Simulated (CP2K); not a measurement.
**C2H5Br (bromoethane): PBE0/6-31G(d) (spherical functions)**

What is the vertical singlet–triplet gap of C2H5Br (bromoethane) at PBE0/6-31G* (spherical functions)? 

The results are computed with CP2K 2026.2.

2 further runs of the same task are left out: 2 that didn't finish.

**The experiment to reproduce.**

NIST CCCBDB quotes, for the gas: dipole moment 2.03 D.

The results are compared with them further down.

## (1) The structure to begin with

C2H5Br has 8 atoms, charge 0, and is taken as a singlet. SMILES: `CCBr`. The coordinates come from a PBE0-D4/def2-TZVP relaxation.

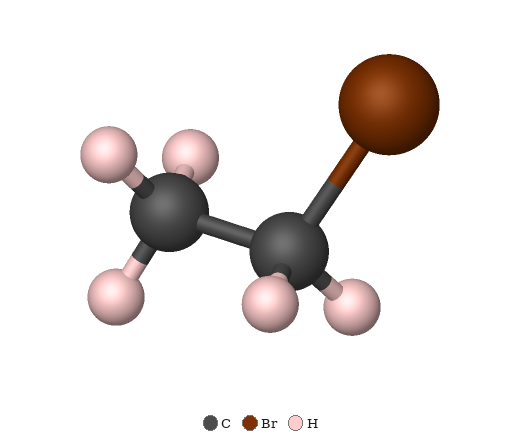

The structure, seen from a chosen angle (carbon dark grey, bromine brown, hydrogen pink).

## (2) The energy at PBE0/6-31G(d) (spherical functions)

Contents of molecule.xyz:

```xyz
8

C     -0.429100     0.590100    -0.328800
C      0.243000    -0.639200     0.222500
Br     1.994500    -0.223400     0.972400
H     -1.406200     0.316400    -0.739300
H      0.162900     1.040400    -1.126700
H     -0.582800     1.339300     0.449000
H      0.428800    -1.390300    -0.542500
H     -0.318900    -1.090600     1.037600
```

Contents of gas.inp:

```
&global
  project_name gas
  run_type ENERGY
  print_level MEDIUM
&end global

&force_eval
  method QUICKSTEP
  &dft
    basis_set_file_name ./6_31gs.basis
    potential_file_name POTENTIAL
    # Quickstep
    &qs
      method GAPW
      eps_default 1.0E-10
    &end qs
    &mgrid
      cutoff 280
      rel_cutoff 50
      ngrids 4
    &end mgrid
    # isolated system
    &poisson
      periodic NONE
      poisson_solver MULTIPOLE
    &end poisson
    # self-consistent field
    &scf
      scf_guess ATOMIC
      eps_scf 1.0E-07
      max_scf 100
      added_mos 5
      &diagonalization
        algorithm STANDARD
      &end diagonalization
      &mixing
        method DIRECT_P_MIXING
        alpha 0.4
      &end mixing
    &end scf
    &xc
      &xc_functional
        &hyb_gga_xc_pbeh
        &end hyb_gga_xc_pbeh
      &end xc_functional
      &hf
        fraction 0.25
        &screening
          eps_schwarz 1.0E-10
        &end screening
        &memory
          max_memory 1050
        &end memory
      &end hf
    &end xc
    &print
      &moments
        periodic F
        reference COM
        max_moment 1
      &end moments
      &mo ON
        energies T
        occupation_numbers T
        ndigits 6
        &each
          qs_scf 0
        &end each
        add_last NUMERIC
      &end mo
      &lowdin ON
      &end lowdin
      &hirshfeld OFF
      &end hirshfeld
    &end print
  &end dft
  &subsys
    &cell
      abc 10.4 9.7 9.2
      periodic NONE
    &end cell
    &topology
      coord_file_name molecule.xyz
      coord_file_format XYZ
      &center_coordinates
      &end center_coordinates
    &end topology
    &kind C
      basis_set 6-31Gs
      potential ALL
      lebedev_grid 194
      radial_grid 100
    &end kind
    &kind Br
      basis_set 6-31Gs
      potential ALL
      lebedev_grid 194
      radial_grid 100
    &end kind
    &kind H
      basis_set 6-31Gs
      potential ALL
      lebedev_grid 194
      radial_grid 100
    &end kind
  &end subsys
&end force_eval
```

The run is started by

```sh
$ OMP_NUM_THREADS=1 cp2k.psmp -i gas.inp > gas.out 2>&1
```

What it wrote:

```text
CP2K| version string:                                       CP2K version 2026.2
[...]
 GLOBAL| Method name                                                        CP2K
[...]
 GLOBAL| Run type                                                         ENERGY
[...]
 DFT| Spin restricted Kohn-Sham (RKS) calculation                            RKS
 DFT| Multiplicity                                                             1
[...]
 DFT| Charge                                                                   0
[...]
 FUNCTIONAL| HYB_GGA_XC_PBEH:
[...]
 QS| Method:                                                                GAPW
[...]
 QS| Density cutoff [a.u.]:                                                140.0
[...]
 QS| Relative density cutoff [a.u.]:                                        25.0
[...]
                             - Atoms:                                          8
[...]
                             - Spherical basis functions:                     70
[...]
 Number of electrons:                                                         52
[...]
     1 P_Mix/Diag. 0.40E+00    6.0     0.44563646     -2653.0578129124 -2.65E+03
[...]
    14 DIIS/Diag.  0.13E-06    1.3     0.00000005     -2652.6738962698 -3.64E-12
  *** SCF run converged in    14 steps ***
[...]
  Overlap energy of the core charge distribution:               0.00000452984003
  Self energy of the core charge distribution:               -756.41010287845097
  Core Hamiltonian energy:                                  -2086.95395954983996
  Hartree energy:                                             124.42805503344269
  Exchange-correlation energy:                                -12.22792513070201
  Hartree-Fock Exchange energy:                               -25.42898798125308
[...]
                     Mulliken Population Analysis
 #  Atom  Element  Kind  Atomic population                           Net charge
       1     C        1          6.530863                             -0.530863
       2     C        1          6.407672                             -0.407672
       3     Br       2         35.101320                             -0.101320
       4     H        3          0.810222                              0.189778
       5     H        3          0.797182                              0.202818
       6     H        3          0.798650                              0.201350
       7     H        3          0.776580                              0.223420
       8     H        3          0.777511                              0.222489
 # Total charge                             52.000000                 -0.000000
[...]
  Dipole moment [Debye]
    X= -0.2084191E+01 Y= -0.2900890E+00 Z= -0.9421539E+00  Total=      2.3055712
 ENERGY| Total FORCE_EVAL ( QS ) energy [hartree]          -2652.673896269764555
[...]
```

Wall time 24 s (1 thread of Arm Neoverse V1, shared host); peak memory 0.56 GiB.

## (3) The triplet at the same level

molecule.xyz is that of step 2.

Contents of molecule.inp:

```
&GLOBAL
  PROJECT molecule
  RUN_TYPE ENERGY
  PRINT_LEVEL MEDIUM
&END
&FORCE_EVAL
  METHOD Quickstep
  &DFT
    BASIS_SET_FILE_NAME ./6_31gs.basis
    POTENTIAL_FILE_NAME POTENTIAL
    MULTIPLICITY 3
    UKS T
    &QS
      METHOD GAPW
      EPS_DEFAULT 1.0E-10
    &END
    &MGRID
      CUTOFF 280
      REL_CUTOFF 50
      NGRIDS 4
    &END
    &POISSON
      PERIODIC NONE
      POISSON_SOLVER MULTIPOLE
    &END
    &SCF
      SCF_GUESS ATOMIC
      EPS_SCF 1.0E-07
      MAX_SCF 80
      ADDED_MOS 3
      &DIAGONALIZATION
        ALGORITHM STANDARD
      &END
      &MIXING
        METHOD DIRECT_P_MIXING
        ALPHA 0.4
      &END
    &END
    &XC
      &XC_FUNCTIONAL
        &HYB_GGA_XC_PBEH
        &END
      &END
      &HF
        FRACTION 0.25
        &SCREENING
          EPS_SCHWARZ 1.0E-10
        &END
        &MEMORY
          MAX_MEMORY 1050
        &END
      &END
    &END
    &PRINT
      &MOMENTS
        PERIODIC F
        REFERENCE COM
        MAX_MOMENT 1
      &END
      &MO ON
        ENERGIES T
        OCCUPATION_NUMBERS T
        NDIGITS 6
        &EACH
          QS_SCF 0
        &END
        ADD_LAST NUMERIC
      &END
      &LOWDIN ON
      &END
      &HIRSHFELD OFF
      &END
      &MO_MOLDEN ON
        NDIGITS 8
      &END
    &END
  &END
  &SUBSYS
    &CELL
      ABC 10.4 9.7 9.2
      PERIODIC NONE
    &END
    &TOPOLOGY
      COORD_FILE_NAME molecule.xyz
      COORD_FILE_FORMAT XYZ
      &CENTER_COORDINATES
      &END
    &END
    &KIND C
      BASIS_SET 6-31Gs
      POTENTIAL ALL
      LEBEDEV_GRID 194
      RADIAL_GRID 100
    &END
    &KIND Br
      BASIS_SET 6-31Gs
      POTENTIAL ALL
      LEBEDEV_GRID 194
      RADIAL_GRID 100
    &END
    &KIND H
      BASIS_SET 6-31Gs
      POTENTIAL ALL
      LEBEDEV_GRID 194
      RADIAL_GRID 100
    &END
  &END
&END
```

The run is started by

```sh
$ OMP_NUM_THREADS=1 cp2k.psmp -i molecule.inp > molecule.out 2>&1
```

What it wrote, shortened:

```text
CP2K| version string:                                       CP2K version 2026.2
[...]
 GLOBAL| Method name                                                        CP2K
[...]
 GLOBAL| Run type                                                         ENERGY
[...]
 DFT| Spin unrestricted (spin-polarized) Kohn-Sham calculation               UKS
 DFT| Multiplicity                                                             3
[...]
 DFT| Charge                                                                   0
[...]
 FUNCTIONAL| HYB_GGA_XC_PBEH:
[...]
 QS| Method:                                                                GAPW
[...]
 QS| Density cutoff [a.u.]:                                                140.0
[...]
 QS| Relative density cutoff [a.u.]:                                        25.0
[...]
                             - Atoms:                                          8
[...]
                             - Spherical basis functions:                     70
[...]
 Number of electrons:                                                         27
[...]
     1 P_Mix/Diag. 0.40E+00    6.9     0.43925964     -2653.1168110424 -2.65E+03
[...]
    30 DIIS/Diag.  0.22E-06    2.2     0.00000006     -2652.4598410070 -2.27E-12
  *** SCF run converged in    30 steps ***
[...]
  Overlap energy of the core charge distribution:               0.00000452984003
  Self energy of the core charge distribution:               -756.41010287845097
  Core Hamiltonian energy:                                  -2086.70216508059002
  Hartree energy:                                             124.36547598319845
  Exchange-correlation energy:                                -12.24826754517593
  Hartree-Fock Exchange energy:                               -25.43493101612489
[...]
  Ideal and single determinant S**2 :                    2.000000       2.004145
[...]
                     Mulliken Population Analysis
 #  Atom  Element  Kind  Atomic population (alpha,beta) Net charge  Spin moment
       1     C        1         3.240565     3.273522    -0.514088    -0.032957
       2     C        1         3.578445     2.966054    -0.544500     0.612391
[...]
  Dipole moment [Debye]
    X= -0.8510492E+00 Y= -0.2859478E+00 Z= -0.3489923E+00  Total=      0.9632478
 ENERGY| Total FORCE_EVAL ( QS ) energy [hartree]          -2652.459841006987517
[...]
```

It took 73 s on 1 thread of Arm Neoverse V1, shared host; peak memory 0.68 GiB.

## (4) Results

At PBE0/6-31G* (spherical functions):

```
                                        quantity           value
                           singlet: total energy  -2652.67390 Eh
                          singlet: dipole moment          2.31 D
                            singlet: HOMO energy        -7.75 eV
                            singlet: LUMO energy         0.34 eV
                          singlet: HOMO–LUMO gap         8.09 eV
                           triplet: total energy  -2652.45984 Eh
                          triplet: dipole moment          0.96 D
     triplet: HOMO energy (highest over α and β)        -2.21 eV
                                   triplet: ⟨S²⟩           2.004
vertical energy of the triplet above the singlet        5.825 eV
```

What this shows: At this shape the triplet lies 5.82 eV (134 kcal/mol) above the singlet. At PBE0/6-31G*: The measured dipole moment is 2.03 D (NIST CCCBDB); the computed value is 0.28 D (14 %) too high.
